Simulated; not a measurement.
# Capture of a hole: N_O in Al₂O₃

N on an O site (N_O) in Al₂O₃ (R3̄c), in a supercell of 80 atoms. It takes up a hole and goes from charge 0 to +1, without light: the energy goes into the lattice (PBE curves).

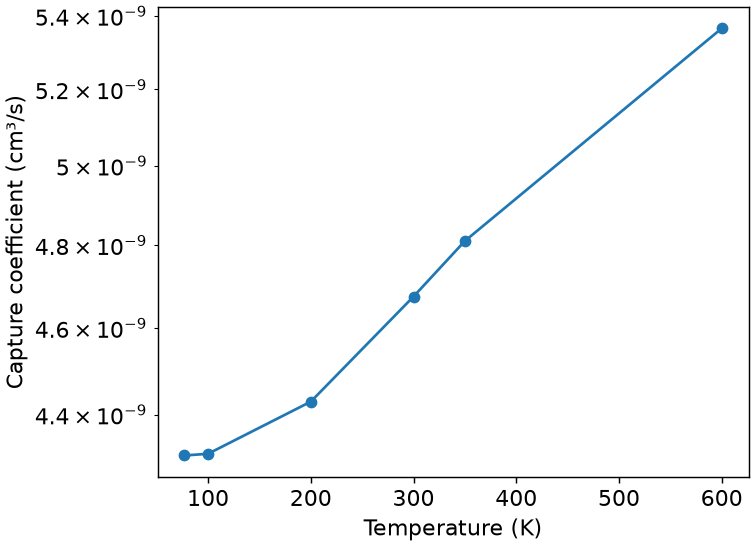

At 300 K the coefficient is 4.7 × 10⁻⁹ cm³/s. With 1 × 10¹⁷ such defects per cm³ a free hole would last about 2.1 × 10⁻⁹ s if nothing else caught it; capture with light isn't counted. From 77 to 600 K it changes by a factor of 1.2. Only one effective coordinate of the defect is counted, no long-range polar vibration of the host. In PBE each capture sets 0.40 eV free, which goes into vibrations; as the gap is too small there, the true figure may well be larger. Such rates depend exponentially on the curves, so errors of a power of ten or more are common, and a semilocal functional misplaces the level.

Unless a measurement is named, the values are calculated.

Measured cost of this study's runs, whether or not they are used above, all on 4 threads of Arm Neoverse V1, shared host:

| run | level | formula | atoms | charge | k-mesh | cutoff | runs | wall time |
| --- | --- | --- | --- | --- | --- | --- | --- | --- |
| relaxation of atoms | PBE, spin-polarised | Al32NO47 | 80 | 0 to +1 | 1×1×1 | 420 eV | 2 | 59 to 76 s each |
| relaxation of atoms | PBE | Al32NO47 | 80 | +1 | 1×1×1 | 420 eV | 1 | 2.3 min |
| relaxation of atoms | PBE | Al2O3 | 10 | 0 | 2×2×2 | 420 eV | 1 | 1.3 s |
| SCF and fields at the nuclei, from a saved state | PBE, spin-polarised | Al32NO47 | 80 | 0 to +1 | 1×1×1 | 420 eV | 2 | 18 to 19 s each |
| SCF, from a saved state | PBE | Al32NO47 | 80 | +1 | 1×1×1 | 420 eV | 1 | 9.6 s |
| SCF, from a saved state | PBE, spin-polarised | Al32NO47 | 80 | 0 to +1 | 1×1×1 | 420 eV to 820 eV | 16 | 9.3 to 58 s each |
| SCF and bands | PBE | Al2O3 | 10 | 0 | 2×2×2 to 7×7×7 | 420 eV | 2 | 3 to 4.6 s each |
| SCF | PBE, spin-polarised | Al32NO47 | 80 | 0 | 1×1×1 | 820 eV | 1 | 64 s |
| SCF and states at listed k-points, from a saved state | PBE | Al2O3 | 10 | 0 | 7×7×7 | 420 eV | 1 | 1.5 s |
| capture-carriers (post-processing) | PBE | Al32NO47 | 80 | +1 | – | – | 1 | 0.25 s |

Each time is that of one step. Some steps read the files of earlier runs, which need not all be listed here.
